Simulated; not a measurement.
## Cost against accuracy in the optics of HgI2 (model structure)

Aim: to see which settings the spectrum of HgI2 (model structure) depends on, and what each costs. The structure is a model built here, which may or may not match a known phase.

Program: an electronic-structure code. Level of theory: DFT, PBE, plane-wave PAW, default files, scalar-relativistic, independent-particle optical response without local fields. Results are calculated unless marked as measured.

## (1) The starting structure

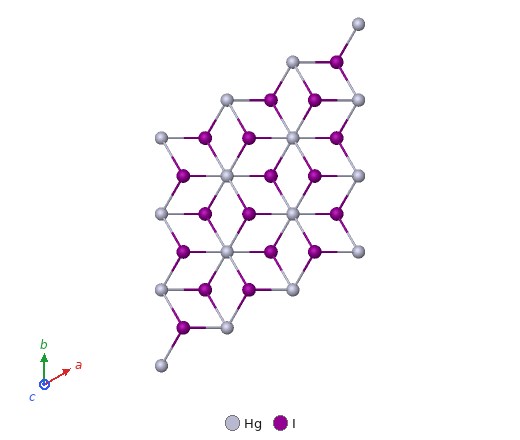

The cell as given, from above (mercury light grey, iodine purple). 3×3×1 cells are drawn. Some periodic images of atoms are drawn too.

The cell holds 3 atoms: 1 Hg and 2 I. Cell: a = 4.240 Å, b = 4.240 Å, c = 30.469 Å, α = 90.0°, β = 90.0°, γ = 60.0°. All Cd replaced by Hg in a single layer of CdI2. Vacuum lies along c. The height across the vacuum is the one that the program set for its solve, not the one typed.

## (2) Relaxation

Spectra hang on bond lengths, so the cell is first brought to its minimum.

This step: DFT, PBE, plane-wave PAW, default files, scalar-relativistic, relaxation.

Input file input.yaml:

```yaml
crystal:
  lattice:
    - [4.23954616, 0.0, 0.0]
    - [2.11977308, 3.67155468, 0.0]
    - [0.0, 0.0, 19.42214369]
  atoms:
    - { symbol: Hg, position: [0.0, 0.0, 0.49998599] }
    - { symbol: I, position: [0.66666667, 0.66666667, 0.41415565] }
    - { symbol: I, position: [0.33333333, 0.33333333, 0.58584435] }
  periodic: [true, true, false]
kpoints:
  mp_grid: { grid: [7, 7, 1] }
scf:
  occupations: { method: fermi_dirac, width: 0.05 }
hamiltonian:
  xc: pbe
  pseudopotentials: { kind: paw }
output:
  forces: true
  stress: true
relax:
  f_tol: 0.02
  max_steps: 50
  cell: {}
```

Run with:

```console
$ dft run input.yaml --threads 4 --pin off --max-ram 8192MiB --backend cpu --events-out ev --progress --plain --runs-dir out
```

Numbers of over 12 decimals in the logs are rounded to 6 here.

Log:

```text
[...]
F+E_penalty+E_count = -28839.96116019 eV   max|allowed force component| = 2.265e-3 eV/Å   (the final SCF, on the basis selected at the relaxed cell)
  cell:  # Å, volume = 504.9294 Å³
    - [4.374415, 0.0, 0]
    - [2.187208, 3.788355, 0]
    - [0, 0, 30.469125]
  atoms:
    - { symbol: Hg, position: [0, 0.0, 0.318715] }
    - { symbol: I, position: [0.666667, 0.666667, 0.261602] }
    - { symbol: I, position: [0.333333, 0.333333, 0.375829] }
[key lines of the parts left out:]
SCF converged after 8 iterations
Free energy (F): -28839.961160 eV
Fermi energy:    -5.455352 eV
P = ½ c Tr σ = 0.0156 N/m
```

Run time: 4.1 s. Hardware: 4 threads of AMD EPYC 9R45, shared host; peak memory 0.91 GiB; 14 s of CPU time.

With the open boundary the program solves in a cell lengthened to 30.5 Å along the normal; volumes below are of that cell.

Relaxation path:

| step | energy less that of the first step (eV) | largest force component (eV/Å) | volume (Å³) |
| --- | --- | --- | --- |
| 1 | 0.0000 | 0.6882 | 474.27 |
| 2 | -0.0777 | 0.3210 | 483.18 |
| 3 | -0.1124 | 0.0637 | 491.34 |
| 4 | -0.1183 | 0.0240 | 499.84 |
| 5 | -0.1193 | 0.0022 | 504.93 |
| 6* | -0.1202 | 0.0023 | 504.93 |

Relaxation steps marked * repeat the geometry before them on a plane-wave basis chosen anew for their cell, so energy and pressure can jump there.

Forces are held to the 12 operations that the run works with; a distortion that breaks them can't arise in this run.

| cell as run | before | after | change |
| --- | --- | --- | --- |
| a (Å) | 4.240 | 4.374 | +3.2 % |
| b (Å) | 4.240 | 4.374 | +3.2 % |

The atoms that moved most (Å, along periodic axes as changes of fractional coordinates times the final cell, across vacuum about the mean position):

| atom | dx | dy | dz | length |
| --- | --- | --- | --- | --- |
| I3 | 0.000 | 0.000 | 0.073 | 0.073 |
| I2 | 0.000 | 0.000 | -0.073 | 0.073 |

The relaxed structure:

```xyz
3
Lattice="4.3744 0.0000 0.0000 2.1872 3.7884 0.0000 0.0000 0.0000 30.4691" Properties=species:S:1:pos:R:3
Hg    0.0000    0.0000    9.7110
I     4.3744    2.5256    7.9708
I     2.1872    1.2628   11.4512
```

The relaxation ends with a largest force component of 0.0023 eV/Å.

## (3) Spectrum

The spectrum is a sum over vertical transitions between filled and empty bands at the fixed density, so many empty bands are needed.

This step: DFT, PBE, plane-wave PAW, default files, scalar-relativistic, independent-particle optical response without local fields.

Input file input.yaml:

```yaml
crystal:
  lattice:
    - [4.3744154509, 0.0, 0.0]
    - [2.1872077255, 3.7883549072, 0.0]
    - [0.0, 0.0, 18.48]
  atoms:
    - { symbol: Hg, position: [0.0, 0.0, 0.5] }
    - { symbol: I, position: [0.6666666667, 0.6666666667, 0.405832942] }
    - { symbol: I, position: [0.3333333333, 0.3333333333, 0.594167058] }
kpoints:
  mp_grid: { grid: [7, 7, 1] }
scf:
  occupations: { method: fixed }
hamiltonian:
  xc: pbe
  pseudopotentials: { kind: paw }
output:
  optics:
    e_range: [0, 12]
    de: 0.05
    sigma: 0.05
    nscf_kmesh: { grid: [12, 12, 1] }
    bands: { spectra_wanted_up_to: 12 }
```

Log:

```text
[...]
Crystal: 3 atoms, lattice volume = 306.248 Å³
Basis set: ecut = 420 eV, 6031 PW (Γ)
Bands: 33, of which v1, the nominal top of the filled ones, is band 27 counted from 1 (26 counted from 0)
[...]
k-points: 8 of 49
[...]
SCF 1 converged in 10 iterations: F = -28839.961186 eV  dr2 = 3.41e-13
[...]
SCF converged after 10 iterations
Free energy (F): -28839.961186 eV
[...]
Fermi energy:    -1.674113 eV
[...]
(head of the table of spectra)
# eps_inf(xx yy zz) = 3.452338 3.452338 3.021193
# eps_inf_bands = all
# eps_inf_summed_bands(xx yy zz) = 3.384930 3.384930 2.953672
# eps_inf_completed(xx yy zz) = 3.452338 3.452338 3.021193
# k_sum = mesh_cells
# eps2_relative_error = 0.0012
# eps_inf_relative_error = 0.0037
# f_sum_n_eff(xx yy zz) = 21.189095 21.189095 21.138674 of n_electrons = 54.000000
# f_sum_n_eff_momentum_only(xx yy zz) = 15.334904 15.334904 15.238238
# n_bands = 67
# n_bands_set_by = photon_energy
# valid_up_to_ev = 16.906965
# evaluated_top_ev = 132.450000
# all_electron_strengths = true
# band_completion = completed
# lanczos_steps = 11
# wanted_up_to_ev = 12.000000
# change_inside_cells = 0.0023 (estimated)
```

It took 13 s on 4 threads; peak memory 1.3 GiB; 50 s of CPU time.

This step gave:

- static polarisability along x: 3.606 Å
- onset (0.5 % absorbance, or the direct gap if higher): 1.986 eV
- strongest absorbance peak: 3.002 eV
- peak absorbance: 23.11 %
- least direct gap on the mesh: 1.590 eV
- bands summed: 67
- spectra valid up to: 16.91 eV
- program's estimate of the k-sum error in Im epsilon: 0.12 %
- electrons in the f-sum: 21.19

The absorbance of the free sheet, E ∥ x or y has structure finer than the step of the table below, so its rows give means over 1 eV, whole bins alone (the curve runs from 0 to 12 eV). Peaks (eV: height): 3.0: 23.1, 5.2: 21.8, 6.4: 19.4, 6.6: 16.5, 7.0: 13.9, 8.4: 13.8, 10.1: 8.80.

The absorbance of the free sheet, E ∥ x or y by photon energy; means over each step:

| photon energy (eV) | absorbance of the free sheet, E ∥ x or y (%) |
| --- | --- |
| 1 | 0 |
| 2 | 1.52 |
| 3 | 9.85 |
| 4 | 5.84 |
| 5 | 8.46 |
| 6 | 10.1 |
| 7 | 11.1 |
| 8 | 8.72 |
| 9 | 8.96 |
| 10 | 7.12 |
| 11 | 6.12 |

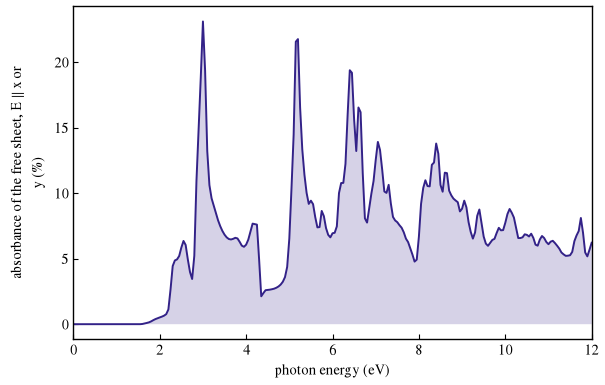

Absorbance of the free sheet, E ∥ x or y, plotted against photon energy.

## (4) Functional r2SCAN

Against step 3, at the same geometry, the functional and the cutoff change.

One rung up from the GGA: a meta-GGA.

This step: DFT, r2SCAN, plane-wave PAW, default files, scalar-relativistic, independent-particle optical response without local fields.

input.yaml, as its differences from that of step 3:

```diff
@@ -14,3 +14,3 @@
 hamiltonian:
-  xc: pbe
+  xc: r2scan
   pseudopotentials: { kind: paw }
```

Total energies of two functionals don't compare. The cutoff isn't typed and follows the default for these files.

Log:

```text
[...]
Crystal: 3 atoms, lattice volume = 306.248 Å³
Basis set: ecut = 500 eV, 7693 PW (Γ), exchange–correlation on 128×128×540 points (64 copies of the dense FFT grid, shifted against one another)
Bands: 33, of which v1, the nominal top of the filled ones, is band 27 counted from 1 (26 counted from 0)
[...]
k-points: 8 of 49
[...]
SCF 1 converged in 10 iterations: F = -28884.716785 eV  dr2 = 1.42e-12
[...]
SCF converged after 10 iterations
Free energy (F): -28884.716785 eV
[...]
Fermi energy:    -1.988174 eV
[...]
(head of the table of spectra)
# eps_inf(xx yy zz) = 3.113364 3.113364 2.773428
# eps_inf_bands = all
# eps_inf_summed_bands(xx yy zz) = 3.046364 3.046364 2.706807
# eps_inf_completed(xx yy zz) = 3.113364 3.113364 2.773428
# k_sum = mesh_cells
# eps2_relative_error = 0.0014
# eps_inf_relative_error = 0.0037
# f_sum_n_eff(xx yy zz) = 21.706952 21.706952 21.722256 of n_electrons = 54.000000
# f_sum_n_eff_momentum_only(xx yy zz) = 14.332587 14.332587 14.270147
# n_bands = 65
# n_bands_set_by = photon_energy
# valid_up_to_ev = 17.410276
# evaluated_top_ev = 134.800000
# all_electron_strengths = true
# band_completion = completed
# lanczos_steps = 14
# wanted_up_to_ev = 12.000000
# change_inside_cells = 0.0025 (estimated)
```

Elapsed: 23 s, on 4 threads; peak memory 1.7 GiB; 89 s of CPU time.

This step gave:

* static polarisability along x: 3.108 Å
* onset (0.5 % absorbance, or the direct gap if higher): 2.337 eV
* strongest absorbance peak: 5.759 eV
* peak absorbance: 24.54 %
* least direct gap on the mesh: 1.851 eV
* bands summed: 65
* spectra valid up to: 17.41 eV
* program's estimate of the k-sum error in Im epsilon: 0.14 %
* electrons in the f-sum: 21.71

The absorbance of the free sheet has structure finer than the step of the table below, so its rows give means over 0.5 eV, whole bins alone (the curve runs from 0 to 12 eV). Peaks (eV: height): base run 3.00: 23.1, 5.20: 21.8, 6.40: 19.4, 6.60: 16.5, 7.05: 13.9, 8.40: 13.8, 10.10: 8.80; functional r2SCAN 3.30: 23.7, 5.75: 24.4, 7.00: 20.5, 7.20: 16.3, 7.65: 16.3, 8.85: 14.3, 10.05: 9.60.

The runs together. Absorbance of the free sheet against photon energy; means over each step:

| photon energy (eV) | base run (%) | functional r2SCAN (%) |
| --- | --- | --- |
| 1.0 | 0 | 0 |
| 1.5 | 0.0242 | 0 |
| 2.0 | 0.641 | 0.139 |
| 2.5 | 4.97 | 1.82 |
| 3.0 | 13.2 | 7.75 |
| 3.5 | 7.18 | 12.5 |
| 4.0 | 6.67 | 6.86 |
| 4.5 | 3.07 | 5.46 |
| 5.0 | 9.86 | 1.63 |
| 5.5 | 9.81 | 6.59 |
| 6.0 | 8.09 | 12.7 |
| 6.5 | 14.9 | 8.47 |
| 7.0 | 10.8 | 14.5 |
| 7.5 | 8.04 | 11.9 |
| 8.0 | 7.70 | 8.88 |
| 8.5 | 11.6 | 7.66 |
| 9.0 | 8.71 | 11.8 |
| 9.5 | 6.97 | 9.33 |
| 10.0 | 7.72 | 7.27 |
| 10.5 | 6.64 | 7.20 |
| 11.0 | 6.29 | 6.97 |
| 11.5 | 5.92 | 6.71 |

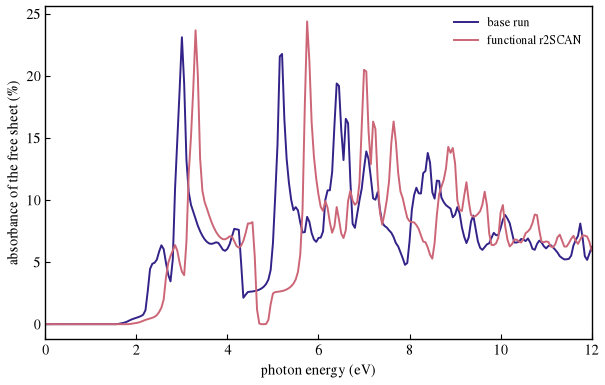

Absorbance of the free sheet against photon energy.

The static polarisability goes from 3.61 to 3.11 Å, the least direct gap goes from 1.59 to 1.85 eV, the onset goes from 1.99 to 2.34 eV and the strongest peak, at 3.00 eV before, now lies at 5.76 eV (another peak of like height takes the lead), at 1.7 times the base run's time.

## (5) Spin-orbit coupling

Does spin-orbit coupling matter here? It needs spinor wave functions, so it costs several times more.

This step: DFT, PBE, plane-wave PAW, default files, with spin-orbit coupling, independent-particle optical response without local fields.

input.yaml, as its differences from that of step 4:

```diff
@@ -14,4 +14,7 @@
 hamiltonian:
-  xc: r2scan
-  pseudopotentials: { kind: paw }
+  xc: pbe
+  pseudopotentials: { kind: paw_fr }
+magnetization:
+  noncollinear: true
+  spin_orbit: true
 output:
```

Log:

```text
[...]
Crystal: 3 atoms, lattice volume = 306.248 Å³
Basis set: ecut = 420 eV, 6031 PW (Γ)
Bands: 66, of which v1, the nominal top of the filled ones, is band 54 counted from 1 (53 counted from 0)
[...]
k-points: 8 of 49
[...]
SCF 1 converged in 11 iterations: F = -28886.696764 eV  dr2 = 1.46e-12
[...]
SCF converged after 11 iterations
Magnetization: |M| = 0.0000 μB,  M = (+0.0000, +0.0000, +0.0000) μB
[...]
Free energy (F): -28886.696764 eV
[...]
Fermi energy:    -1.339145 eV
[...]
(head of the table of spectra)
# eps_inf(xx yy zz) = 3.557657 3.557657 3.054439
# eps_inf_bands = all
# eps_inf_summed_bands(xx yy zz) = 3.490468 3.490468 2.986988
# eps_inf_completed(xx yy zz) = 3.557657 3.557657 3.054439
# k_sum = mesh_cells
# eps2_relative_error = 0.0010
# eps_inf_relative_error = 0.0038
# f_sum_n_eff(xx yy zz) = 21.264676 21.264676 21.208331 of n_electrons = 54.000000
# f_sum_n_eff_momentum_only(xx yy zz) = 15.391777 15.391777 15.289749
# n_bands = 135
# n_bands_set_by = photon_energy
# valid_up_to_ev = 16.803800
# evaluated_top_ev = 132.250000
# all_electron_strengths = true
# band_completion = completed
# lanczos_steps = 9
# wanted_up_to_ev = 12.000000
# change_inside_cells = 0.0004 (estimated)
```

Elapsed: 1.8 min, on 4 threads; peak memory 2.6 GiB; 5.8 min of CPU time.

This step gave:

| Property | Result |
| --- | --- |
| static polarisability along x | 3.761 Å |
| onset (0.5 % absorbance, or the direct gap if higher) | 1.887 eV |
| strongest absorbance peak | 4.895 eV |
| peak absorbance | 19.87 % |
| least direct gap on the mesh | 1.434 eV |
| bands summed | 135 |
| spectra valid up to | 16.80 eV |
| program's estimate of the k-sum error in Im epsilon | 0.1 % |
| electrons in the f-sum | 21.26 |

The absorbance of the free sheet has structure finer than the step of the table below, so its rows give means over 0.5 eV, whole bins alone (the curve runs from 0 to 12 eV). Peaks (eV: height): base run 3.00: 23.1, 5.20: 21.8, 6.40: 19.4, 6.60: 16.5, 7.05: 13.9, 8.40: 13.8, 10.10: 8.80; spin-orbit coupling 2.60: 11.7, 4.90: 19.8, 6.10: 16.3, 6.75: 15.4, 7.25: 13.5, 8.20: 11.3, 8.45: 13.0.

The runs together. The absorbance of the free sheet by photon energy; means over each step:

| photon energy (eV) | base run (%) | spin-orbit coupling (%) |
| --- | --- | --- |
| 1.0 | 0 | 0 |
| 1.5 | 0.0242 | 0.0698 |
| 2.0 | 0.641 | 2.32 |
| 2.5 | 4.97 | 8.29 |
| 3.0 | 13.2 | 6.29 |
| 3.5 | 7.18 | 8.92 |
| 4.0 | 6.67 | 6.54 |
| 4.5 | 3.07 | 5.93 |
| 5.0 | 9.86 | 11.3 |
| 5.5 | 9.81 | 8.84 |
| 6.0 | 8.09 | 10.5 |
| 6.5 | 14.9 | 9.07 |
| 7.0 | 10.8 | 9.39 |
| 7.5 | 8.04 | 9.61 |
| 8.0 | 7.70 | 9.80 |
| 8.5 | 11.6 | 9.80 |
| 9.0 | 8.71 | 8.72 |
| 9.5 | 6.97 | 7.80 |
| 10.0 | 7.72 | 8.28 |
| 10.5 | 6.64 | 6.69 |
| 11.0 | 6.29 | 6.53 |
| 11.5 | 5.92 | 5.94 |

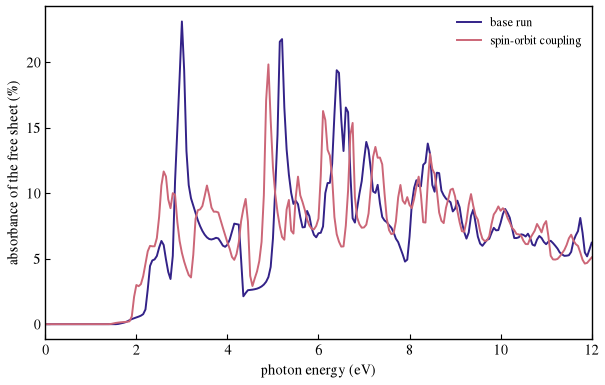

Absorbance of the free sheet against photon energy.

The static polarisability goes from 3.61 to 3.76 Å, the least direct gap goes from 1.59 to 1.43 eV, the onset goes from 1.99 to 1.89 eV and the strongest peak, at 3.00 eV before, now lies at 4.89 eV, at 7.9 times the base run's time.

## (6) Another setting tried

In this try the input is made faulty on purpose, to show what that does.

This step: DFT, PBE, plane-wave PAW, default files, scalar-relativistic, independent-particle optical response without local fields.

input.yaml, the sections that differ from step 5:

```yaml
scf:
  occupations: { method: fixed }
  max_iter: 60
hamiltonian:
  xc: pbe
  pseudopotentials: { kind: paw }
output:
  optics:
    e_range: [0, 12]
    de: 1.0
    sigma: 0.05
    nscf_kmesh: { grid: [12, 12, 1] }
    bands: { spectra_wanted_up_to: 12 }
# crystal, kpoints: as in step 5
# magnetization: removed
```

Log:

```text
[...]
Crystal: 3 atoms, lattice volume = 306.248 Å³
Basis set: ecut = 420 eV, 6031 PW (Γ)
Bands: 33, of which v1, the nominal top of the filled ones, is band 27 counted from 1 (26 counted from 0)
Symmetry: 12 space group operations
[...]
k-points: 8 of 49
[...]
SCF iter   1: F=—  HF=-28839.960777 eV  |F-HF|=—  |Δ(HF+E_count)|=         —  Δρ=6.86e-4  dr2=4.40e-3  ethr=1.77e-3  ⟨swp⟩=6.5  Hψ=1108  notcnv=0  defer=31
[...]
SCF iter  10: F=-28839.961186 eV  HF=-28839.961186 eV  |F-HF|=3.64e-12  |Δ(HF+E_count)|=  1.82e-11  Δρ=9.65e-9  dr2=3.41e-13  ethr=1.00e-12  ⟨swp⟩=19.5  Hψ=1423  notcnv=0
SCF 1 converged in 10 iterations: F = -28839.961186 eV  dr2 = 3.41e-13
[...]
NSCF: frozen V_eff on 19 k-points
[...]
output.optics: what the bands over the 67 summed would add to eps1, eps2 and the energy-loss function is held between a lower and an upper bound (12 Lanczos steps). eps1, eps2 and their loss function (loss_summed_bands) are given on every row as the summed bands alone make them. Along an axis, on a row where the two bounds hold the loss function to about 1 % of the greater of itself and 0.5 % of |1/eps|, its cell (loss_completed) is given, with the completed eps1 and eps2 that it is formed of (a cell that is left empty reads nan in the table and null in the record). The two bounds hold it so along every axis on all 13 rows up to 12.000 eV. [rest of the remark cut]
SCF converged after 10 iterations
Free energy (F): -28839.961186 eV
[...]
Internal energy: -28839.961186 eV  (E = F + TS)
E sigma→0 (E₀):  -28839.961186 eV
Fermi energy:    -1.674113 eV
[...]
--- Band table (eV; the first three rows and the last of 8) ---
  k-point 0: bands = [... 23 lower, -2.1870, -2.1870, -1.6741, -1.6741, 0.0699, 2.6815, 4.0733, 4.1903, ... 2 higher]
  k-point 1: bands = [... 23 lower, -2.5140, -2.3679, -2.1665, -1.7133, 0.3949, 3.2432, 3.8182, 4.3224, ... 2 higher]
  k-point 2: bands = [... 23 lower, -2.9633, -2.7520, -2.2151, -1.7841, 0.2545, 3.3377, 4.5017, 4.7579, ... 2 higher]
  k-point 7: bands = [... 23 lower, -3.7776, -3.3794, -2.3054, -2.0599, 0.2669, 4.2035, 4.4332, 5.4415, ... 2 higher]
```

Elapsed: 13 s, on 4 threads; peak memory 1.3 GiB.

The run finished. A setting was moved off its sound value on purpose, so it serves as a test and not as the result.

The fault put into the input: rows far coarser than the lines (output.optics.de = 1.0).

The base run's input doesn't have this fault.

(Part 1 of 2 ends here.)

[Logs are printed without paths, hosts, clocks, repeated set-up lines and the standing remarks that a program may print on its own settings, such as how far it seeks lower states.]

[Hosts, paths, dates, database ids (printed as entryN), source tags and the programs' standing remarks are cut or masked in the printed files.]
